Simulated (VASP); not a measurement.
# TaS2: structure and properties in VASP, part 3 of 7

How well does PBEsol reproduce what experiment finds for TaS2? The cell is relaxed first, and properties follow on it. The start is a cell from a database of measured crystal structures.

VASP 6.6.1, plane waves and PAW; the level of theory is named at each step.

So far. Step 3 (Single point with fields (PBEsol)): In this run the pressure is -0.03 GPa, small enough to go on. Step 4 (Bands along the symmetry lines (PBEsol)): There is no gap at this level. The relaxed cell has a = 3.296, c = 12.255 Å (conventional setting).

## Step 5: Density of states (PBEsol)

Level of this step: PBEsol; plane waves and PAW (Ta_pv, S) (VASP).

Here the states are counted by energy and projected on the atoms. The mesh is finer than in the run before.

Contents of INCAR:

```
SYSTEM = TaS2
PREC = Accurate
ENCUT = 400
EDIFF = 1E-06
NELM = 100
ISMEAR = -5
SIGMA = 0.05
LREAL = .FALSE.
ALGO = Normal
GGA = PS
NBANDS = 39
LASPH = .TRUE.
LORBIT = 11
LWAVE = .FALSE.
LCHARG = .FALSE.
KPAR = 4
NEDOS = 2001
```

Contents of POSCAR:

```
TaS2
1.0
    3.2957885858      0.0000000000      0.0000000000
   -1.6478942929      2.8542366408      0.0000000000
    0.0000000000      0.0000000000     12.2546584145
Ta S
2 4
Direct
    0.0000000000      0.0000000000      0.2500000000
    0.0000000000      0.0000000000      0.7500000000
    0.3333333333      0.6666666667      0.1228084195
    0.6666666667      0.3333333333      0.6228084195
    0.3333333333      0.6666666667      0.3771915805
    0.6666666667      0.3333333333      0.8771915805
```

Contents of KPOINTS:

```
Automatic mesh
0
Gamma
10 10 3
0 0 0
```

PAW data sets: Ta_pv and S (PBE family, release 64).

Run with:

```bash
$ mpirun -np 4 vasp_std
```

What it wrote:

```text
[... set-up lines as in an earlier step ...]
 entering main loop
       N       E                     dE             d eps       ncg     rms          rms(c)
DAV:   1     0.295610606237E+03    0.29561E+03   -0.19670E+04  2288   0.906E+02
DAV:   2    -0.348704567953E+02   -0.33048E+03   -0.31456E+03  2610   0.263E+02
DAV:   3    -0.518243429568E+02   -0.16954E+02   -0.16701E+02  2770   0.584E+01
DAV:   4    -0.520925113843E+02   -0.26817E+00   -0.26789E+00  2641   0.806E+00
DAV:   5    -0.520976863955E+02   -0.51750E-02   -0.51741E-02  2733   0.112E+00    0.286E+01
DAV:   6    -0.495625956587E+02    0.25351E+01   -0.46739E+00  2574   0.126E+01    0.141E+01
DAV:   7    -0.493374153935E+02    0.22518E+00   -0.12230E+00  2538   0.520E+00    0.454E+00
DAV:   8    -0.492933998924E+02    0.44016E-01   -0.24994E-01  2690   0.259E+00    0.163E+00
DAV:   9    -0.492890072420E+02    0.43927E-02   -0.18929E-02  2610   0.631E-01    0.101E+00
DAV:  10    -0.492861305674E+02    0.28767E-02   -0.20298E-02  2691   0.666E-01    0.196E-01
DAV:  11    -0.492859481475E+02    0.18242E-03   -0.37407E-03  2537   0.266E-01    0.868E-02
DAV:  12    -0.492859502061E+02   -0.20586E-05   -0.90390E-05  2576   0.531E-02    0.301E-02
DAV:  13    -0.492859699581E+02   -0.19752E-04   -0.20104E-05  2646   0.225E-02    0.279E-02
DAV:  14    -0.492859692166E+02    0.74152E-06   -0.50167E-06  2704   0.131E-02
   1 F= -.49285969E+02 E0= -.49285969E+02  d E =0.000000E+00
 -----------------------------------------------------------------------------
|                                                                             |
|           W    W    AA    RRRRR   N    N  II  N    N   GGGG   !!!           |
|           W    W   A  A   R    R  NN   N  II  NN   N  G    G  !!!           |
|           W    W  A    A  R    R  N N  N  II  N N  N  G       !!!           |
|           W WW W  AAAAAA  RRRRR   N  N N  II  N  N N  G  GGG   !            |
|           WW  WW  A    A  R   R   N   NN  II  N   NN  G    G                |
|           W    W  A    A  R    R  N    N  II  N    N   GGGG   !!!           |
|                                                                             |
|     Tetrahedron method does not include variations of the Fermi             |
|     occupations, so forces and stress will be inaccurate. We suggest        |
|     using a different smearing scheme ISMEAR = 1 or 2 for metals in         |
|     relaxations.                                                            |
|                                                                             |
 -----------------------------------------------------------------------------
```

It took 31 s on 4 MPI ranks of Intel Xeon Platinum 8488C (Sapphire Rapids), shared host; peak memory 0.96 GiB.

OUTCAR, selected parts (step 5):

```text
   k-points           NKPTS =     28   k-points in BZ     NKDIM =     28   number of bands    NBANDS=     39

   NELECT =      46.0000    total number of electrons

 E-fermi :   4.6269

 k-point     1 :       0.0000    0.0000    0.0000
  band No.  band energies     occupation
    ...
     18       3.3639      2.00000
     19       3.3639      2.00000
     20       3.3937      2.00000
     21       3.3937      2.00000
     22       4.3124      2.00000
     23       5.1864      0.00000
     24       6.2788      0.00000
     25       7.8878      0.00000
     26       7.8878      0.00000
     27       8.0235      0.00000
    ...

  Total       -0.0656339     -0.0656339     -0.0369950      0.0000000      0.0000000      0.0000000
  in kB       -0.9121966     -0.9121966     -0.5141651      0.0000000      0.0000000      0.0000000
  external PRESSURE =      -0.7795194 kB  Pullay stress =       0.0000000 kB

 POSITION                                       TOTAL-FORCE (eV/Angst)
 -----------------------------------------------------------------------------------
      0.00000      0.00000      3.06366         0.000000     -0.000000     -0.000000
      0.00000      0.00000      9.19099        -0.000000     -0.000000     -0.000000
     -0.00000      1.90282      1.50498         0.000000      0.000000     -0.031574
      1.64789      0.95141      7.63230        -0.000000     -0.000000     -0.031574
     -0.00000      1.90282      4.62235         0.000000      0.000000      0.031574
      1.64789      0.95141     10.74968        -0.000000      0.000000      0.031574
 -----------------------------------------------------------------------------------
    total drift:                               -0.000000     -0.000000      0.000000

  FREE ENERGIE OF THE ION-ELECTRON SYSTEM (eV)
  ---------------------------------------------------
  free  energy   TOTEN  =       -49.2859692166 eV

  energy  without entropy=      -49.2859692166  energy(sigma->0) =      -49.28596922

[... 7 parts as in an earlier step ...]

[... 9 further parts left out ...]
```

The DOS at the Fermi level is high for the number of transition-metal atoms. It is one value on this mesh and may be a narrow spike; if it stands, a magnetic instability is possible, which a run without spin can't show. With tetrahedra the forces and stress of a metal are not exact derivatives of the energy.

This step gave:

- irreducible k-points: 28
- Fermi energy: 4.627 eV
- pressure: -0.07795 GPa
- DOS at the Fermi level: 5.610 states/eV/cell

The density of states has structure finer than the step of the table below, so its rows give means over 1 eV, whole bins alone (the curve runs from -12.0 to 3.40 eV). Peaks (eV: height): total -3.9: 10.2, -3.7: 10.2, -1.9: 11.7, 3.3: 10.6; S p -3.9: 3.47, -3.7: 3.45, -2.8: 3.55, -1.9: 4.86; Ta d -2.8: 1.86, -1.9: 2.02, -0.1: 3.20, 3.3: 5.32; Ta p -3.9: 0.255, -3.7: 0.282, -2.7: 0.19, -1.9: 0.277; S s -4.2: 0.239, -3.7: 0.379, -1.9: 0.0675, 3.3: 0.136.

States under -12.0 eV and over 3.4 eV are left out. Density of states against energy, zero at the Fermi level; means over each step; values in states/eV/cell:

```
energy (eV)    total     S p     Ta d     Ta p      S s     Ta s
         -7        0       0        0        0        0        0
         -6     1.09   0.321   0.0962   0.0138   0.0229   0.0859
         -5     4.38    1.38    0.603   0.0641   0.0745    0.180
         -4     4.91    1.64    0.677    0.113    0.181    0.141
         -3     5.07    1.94    0.952    0.106   0.0463   0.0244
         -2     5.54    2.32    0.944    0.137   0.0350   0.0168
         -1     2.96    1.46    0.278   0.0859   0.0384  0.00168
          0     3.52   0.537     1.59   0.0572   0.0269   0.0170
          1    0.539  0.0867    0.265  0.00218  0.00817  0.00535
          2  0.00350  6.2e-4  0.00172        0   1.1e-4   7.7e-5
```

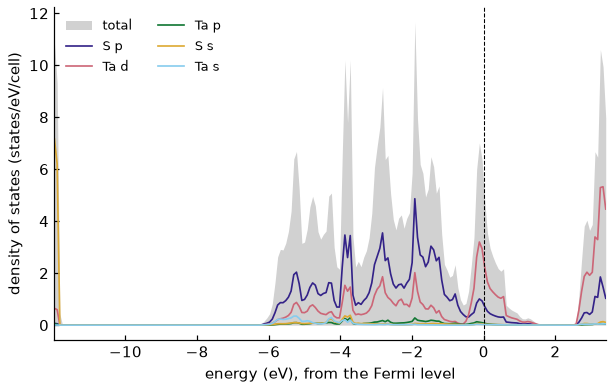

Density of states against energy.

The finer mesh and the other smearing move the Fermi level by +0.02 eV from the 7×7×2 run, a small shift, which tests the Fermi level alone. Of the states within 0.3 eV of the Fermi level, the largest shares in the PAW spheres are Ta d 46 % and S p 15 %. The rest lies in smaller channels or between the spheres.

## Step 6: Vibrations at Γ (PBEsol)

Zone-centre modes test whether the atoms sit at a minimum within this cell. IBRION = 8 takes the force constants from linear response, which needs tightly converged orbitals.

Contents of INCAR:

```
SYSTEM = TaS2
PREC = Accurate
ENCUT = 400
EDIFF = 1E-08
NELM = 100
ISMEAR = 1
SIGMA = 0.2
LREAL = .FALSE.
ALGO = Normal
GGA = PS
NBANDS = 29
LASPH = .TRUE.
LORBIT = 11
LWAVE = .FALSE.
LCHARG = .FALSE.
KPAR = 4
IBRION = 8
ISIF = 2
```

POSCAR is that of step 5.

Contents of KPOINTS:

```
Automatic mesh
0
Gamma
11 11 3
0 0 0
```

Run with:

```bash
$ mpirun -np 4 vasp_std
```

What it wrote:

```text
[... set-up lines as in an earlier step ...]
 entering main loop
       N       E                     dE             d eps       ncg     rms          rms(c)
DAV:   1     0.306324184041E+03    0.30632E+03   -0.20696E+04  1960   0.122E+03
DAV:   2    -0.337180515839E+02   -0.34004E+03   -0.33029E+03  2296   0.323E+02
DAV:   3    -0.516880369653E+02   -0.17970E+02   -0.17706E+02  2311   0.705E+01
DAV:   4    -0.520933543609E+02   -0.40532E+00   -0.40399E+00  2408   0.110E+01
DAV:   5    -0.521011029642E+02   -0.77486E-02   -0.77429E-02  2295   0.158E+00    0.286E+01
DAV:   6    -0.495626281482E+02    0.25385E+01   -0.10141E+01  2181   0.169E+01    0.149E+01
DAV:   7    -0.493274857856E+02    0.23514E+00   -0.19793E+00  2290   0.663E+00    0.415E+00
DAV:   8    -0.492942282765E+02    0.33258E-01   -0.29923E-01  2284   0.304E+00    0.141E+00
DAV:   9    -0.492913884337E+02    0.28398E-02   -0.25732E-02  2400   0.788E-01    0.784E-01
DAV:  10    -0.492893968917E+02    0.19915E-02   -0.21045E-02  2358   0.781E-01    0.204E-01
DAV:  11    -0.492891371462E+02    0.25975E-03   -0.38675E-03  2289   0.324E-01    0.728E-02
DAV:  12    -0.492891217221E+02    0.15424E-04   -0.23189E-04  2254   0.980E-02    0.225E-02
DAV:  13    -0.492891346875E+02   -0.12965E-04   -0.22040E-05  2345   0.269E-02    0.210E-02
DAV:  14    -0.492891360343E+02   -0.13468E-05   -0.30524E-06  2233   0.821E-03    0.630E-03
DAV:  15    -0.492891362273E+02   -0.19298E-06   -0.37013E-07  2177   0.315E-03    0.103E-03
DAV:  16    -0.492891362335E+02   -0.62068E-08   -0.88647E-08  2190   0.154E-03
   1 F= -.49289136E+02 E0= -.49287831E+02  d E =-.391578E-02
 Linear response reoptimize wavefunctions to high precision
DAV:   1    -0.492891362275E+02    0.60222E-08   -0.94604E-09  2142   0.451E-04
DAV:   2    -0.492891362275E+02    0.25011E-10   -0.22130E-10  1408   0.863E-05
 Linear response DOF=           4
 Linear response progress:
  Degree of freedom:   1/  4
       N       E                     dE             d eps       ncg     rms          rms(c)
RMM:   1    -0.145755704166E+00   -0.14576E+00    0.11601E+01  7283   0.220E+01
RMM:   3    -0.173658900513E+00    0.34116E-03   -0.40722E-03 13174   0.277E-01    0.869E-02
RMM:   4    -0.172907409351E+00    0.75149E-03   -0.66152E-04 14182   0.118E-01    0.268E-02
RMM:   5    -0.172764589439E+00    0.14282E-03   -0.18686E-04 14856   0.328E-02    0.894E-03
RMM:   6    -0.172721048380E+00    0.43541E-04    0.35647E-07 14758   0.135E-02    0.544E-03
RMM:   7    -0.172722238078E+00   -0.11897E-05   -0.32127E-05 15014   0.606E-03    0.177E-03
RMM:   8    -0.172721307359E+00    0.93072E-06    0.16139E-06 15214   0.340E-03    0.609E-04
RMM:   9    -0.172721005820E+00    0.30154E-06   -0.13372E-05 15591   0.190E-03    0.188E-04
RMM:  10    -0.172720776234E+00    0.22959E-06   -0.49471E-06 16573   0.133E-03    0.873E-05
RMM:  11    -0.172721478039E+00   -0.70181E-06   -0.84523E-06 16293   0.102E-03    0.502E-05
RMM:  12    -0.172721380326E+00    0.97714E-07   -0.18279E-06 16454   0.870E-04    0.171E-05
RMM:  13    -0.172721541064E+00   -0.16074E-06   -0.31718E-06 17010   0.752E-04    0.112E-05
RMM:  14    -0.172721554532E+00   -0.13468E-07   -0.14956E-06 17227   0.689E-04    0.560E-06
RMM:  15    -0.172721740260E+00   -0.18573E-06   -0.30659E-06 17625   0.642E-04    0.544E-06
RMM:  16    -0.172721666796E+00    0.73464E-07   -0.17229E-06 17745   0.614E-04    0.280E-06
RMM:  17    -0.172721714986E+00   -0.48190E-07   -0.17789E-06 17904   0.594E-04    0.323E-06
RMM:  18    -0.172721655252E+00    0.59734E-07   -0.15346E-06 18021   0.581E-04    0.440E-06
RMM:  19    -0.172721681662E+00   -0.26411E-07   -0.16449E-06 18339   0.571E-04    0.367E-06
RMM:  20    -0.172721740147E+00   -0.58485E-07   -0.20562E-06 18410   0.565E-04    0.301E-06
RMM:  21    -0.172721698070E+00    0.42078E-07   -0.16140E-06 18623   0.560E-04    0.354E-06
RMM:  22    -0.172721778992E+00   -0.80923E-07   -0.23389E-06 18649   0.558E-04    0.349E-06
 first order change of Fermi-energy  -0.13984E-03
 force on displaced ion       1 direction 1 : -14.492   0.002   0.000
 Linear response progress:
  Degree of freedom:   2/  4
       N       E                     dE             d eps       ncg     rms          rms(c)
RMM:   1    -0.211380095693E+00   -0.21138E+00    0.11999E+01  2698   0.222E+01
RMM:   2    -0.240938102482E+00   -0.29558E-01   -0.49045E-02  3671   0.134E+00    0.184E-01
RMM:   3    -0.240636171908E+00    0.30193E-03   -0.85940E-03  4400   0.355E-01    0.965E-02
RMM:   4    -0.240147484146E+00    0.48869E-03   -0.75051E-04  4729   0.133E-01    0.801E-02
RMM:   5    -0.239907382228E+00    0.24010E-03   -0.17509E-04  4794   0.469E-02    0.557E-02
RMM:   6    -0.239466827254E+00    0.44055E-03   -0.81788E-05  4474   0.407E-02    0.244E-02
RMM:   7    -0.239381044697E+00    0.85783E-04   -0.81247E-06  5137   0.141E-02    0.872E-03
RMM:   8    -0.239394567177E+00   -0.13522E-04   -0.48181E-06  4488   0.956E-03    0.194E-03
RMM:   9    -0.239400425454E+00   -0.58583E-05   -0.12999E-06  5072   0.273E-03    0.123E-03
RMM:  10    -0.239401801160E+00   -0.13757E-05    0.18684E-07  5368   0.133E-03    0.660E-04
RMM:  11    -0.239401759377E+00    0.41783E-07   -0.20194E-07  5312   0.105E-03    0.567E-05
RMM:  12    -0.239401680529E+00    0.78848E-07    0.46570E-07  5568   0.821E-04    0.330E-05
RMM:  13    -0.239401557446E+00    0.12308E-06    0.49894E-07  5760   0.748E-04    0.294E-05
RMM:  14    -0.239401555558E+00    0.18885E-08    0.39409E-07  5908   0.718E-04    0.140E-05
RMM:  15    -0.239401547590E+00    0.79679E-08    0.54287E-07  5988   0.701E-04    0.706E-06
RMM:  16    -0.239401537522E+00    0.10068E-07    0.48654E-07  6075   0.693E-04    0.466E-06
RMM:  17    -0.239401540508E+00   -0.29864E-08    0.86092E-07  6144   0.687E-04    0.128E-06
RMM:  18    -0.239401519101E+00    0.21407E-07    0.82172E-07  6207   0.685E-04    0.146E-06
RMM:  19    -0.239401499283E+00    0.19819E-07    0.13338E-06  6243   0.683E-04    0.816E-07
RMM:  20    -0.239401477493E+00    0.21790E-07    0.12495E-06  6317   0.682E-04    0.115E-06
RMM:  21    -0.239401460965E+00    0.16528E-07    0.14348E-06  6362   0.681E-04    0.143E-06
RMM:  22    -0.239401446391E+00    0.14574E-07    0.16337E-06  6415   0.681E-04    0.143E-06
RMM:  23    -0.239401441765E+00    0.46257E-08    0.17041E-06  6436   0.681E-04    0.187E-06
RMM:  24    -0.239401437212E+00    0.45529E-08    0.16774E-06  6485   0.681E-04    0.180E-06
RMM:  25    -0.239401417599E+00    0.19614E-07    0.22017E-06  6502   0.680E-04    0.207E-06
RMM:  26    -0.239401405336E+00    0.12263E-07    0.20903E-06  6553   0.680E-04    0.222E-06
RMM:  27    -0.239401394117E+00    0.11219E-07    0.24475E-06  6563   0.680E-04    0.198E-06
 first order change of Fermi-energy   0.24283E-03
 force on displaced ion       1 direction 3 :  -0.000  -0.000 -22.648
 Linear response progress:
  Degree of freedom:   3/  4
       N       E                     dE             d eps       ncg     rms          rms(c)
RMM:   1    -0.961890698670E-01   -0.96189E-01    0.16331E-02 24993   0.164E+00
RMM:   2    -0.961762498989E-01    0.12820E-04   -0.37095E-03 16780   0.300E-01    0.117E-01
RMM:   3    -0.965283531267E-01   -0.35210E-03   -0.60986E-04 19731   0.862E-02    0.644E-02
RMM:   4    -0.969724097873E-01   -0.44406E-03   -0.18430E-04 17899   0.535E-02    0.145E-02
RMM:   5    -0.969214479856E-01    0.50962E-04   -0.19054E-05 18964   0.160E-02    0.756E-03
RMM:   6    -0.969109864598E-01    0.10462E-04   -0.17441E-06 20825   0.624E-03    0.719E-03
RMM:   7    -0.969037643171E-01    0.72221E-05   -0.98667E-07 20410   0.357E-03    0.169E-03
RMM:   8    -0.969172378226E-01   -0.13474E-04   -0.25515E-06 19651   0.187E-03    0.601E-04
RMM:   9    -0.969173954894E-01   -0.15767E-06    0.36478E-06 21674   0.733E-04    0.281E-04
RMM:  10    -0.969161579719E-01    0.12375E-05    0.19758E-07 22007   0.499E-04    0.764E-05
RMM:  11    -0.969161288845E-01    0.29087E-07   -0.70027E-07 24427   0.428E-04    0.391E-05
RMM:  12    -0.969160995700E-01    0.29315E-07    0.40882E-09 24687   0.410E-04    0.145E-05
RMM:  13    -0.969161222362E-01   -0.22666E-07    0.56549E-09 24718   0.408E-04    0.575E-06
RMM:  14    -0.969161288440E-01   -0.66078E-08    0.75606E-08 25173   0.406E-04    0.329E-06
 first order change of Fermi-energy   0.57700E-05
 force on displaced ion       3 direction 1 :  -6.666   0.009  -0.001
 Linear response progress:
  Degree of freedom:   4/  4
       N       E                     dE             d eps       ncg     rms          rms(c)
RMM:   1    -0.148103709704E+00   -0.14810E+00    0.21795E-02  5704   0.175E+00
RMM:   2    -0.144596909041E+00    0.35068E-02   -0.47830E-03  3974   0.341E-01    0.293E-01
RMM:   3    -0.146555800470E+00   -0.19589E-02   -0.23652E-03  4538   0.173E-01    0.268E-01
RMM:   4    -0.144540785989E+00    0.20150E-02   -0.11939E-03  4421   0.111E-01    0.154E-01
RMM:   5    -0.144619403106E+00   -0.78617E-04   -0.12224E-04  4100   0.464E-02    0.398E-02
RMM:   6    -0.144656862627E+00   -0.37460E-04   -0.17220E-05  4599   0.178E-02    0.800E-03
RMM:   7    -0.144636024630E+00    0.20838E-04    0.22909E-06  4287   0.684E-03    0.266E-03
RMM:   8    -0.144634999766E+00    0.10249E-05   -0.24962E-07  4675   0.251E-03    0.123E-03
RMM:   9    -0.144638039947E+00   -0.30402E-05    0.20185E-06  4829   0.106E-03    0.236E-04
RMM:  10    -0.144638691323E+00   -0.65138E-06    0.36739E-06  5249   0.575E-04    0.118E-04
RMM:  11    -0.144638497810E+00    0.19351E-06    0.37360E-06  5383   0.456E-04    0.736E-05
RMM:  12    -0.144638545655E+00   -0.47846E-07    0.27324E-06  5527   0.438E-04    0.223E-05
RMM:  13    -0.144638526736E+00    0.18919E-07    0.30703E-06  5746   0.428E-04    0.666E-06
RMM:  14    -0.144638520059E+00    0.66779E-08    0.28469E-06  5747   0.426E-04    0.280E-06
RMM:  15    -0.144638527009E+00   -0.69503E-08    0.31663E-06  5878   0.425E-04    0.217E-06
RMM:  16    -0.144638522171E+00    0.48378E-08    0.30314E-06  5856   0.425E-04    0.995E-07
RMM:  17    -0.144638523670E+00   -0.14988E-08    0.31585E-06  5970   0.425E-04    0.291E-07
RMM:  18    -0.144638524657E+00   -0.98741E-09    0.31857E-06  5978   0.425E-04    0.209E-07
RMM:  19    -0.144638523848E+00    0.80891E-09    0.33430E-06  6069   0.425E-04    0.933E-08
 first order change of Fermi-energy  -0.18145E+00
 force on displaced ion       3 direction 3 :  -0.000  -0.000 -14.827
 Linear response finished
```

It took 13 min on 4 MPI ranks; peak memory 3.4 GiB.

(Part 3 of 7 ends here.)

[Lines on the potential files, build, host, timing and source positions are cut from VASP's logs without a mark.]

[Logs are printed without paths, hosts, clocks, repeated set-up lines and the standing remarks that a program may print on its own settings, such as how far it seeks lower states.]

[Hosts, paths, dates, database ids (printed as entryN), source tags and the programs' standing remarks are cut or masked in the printed files.]

[A measured line is paired with the nearest computed mode of its activity, which favours agreement.]

[In band tables of VASP the shares of atoms and orbitals are scaled to a sum of 1 inside the atoms' spheres.]
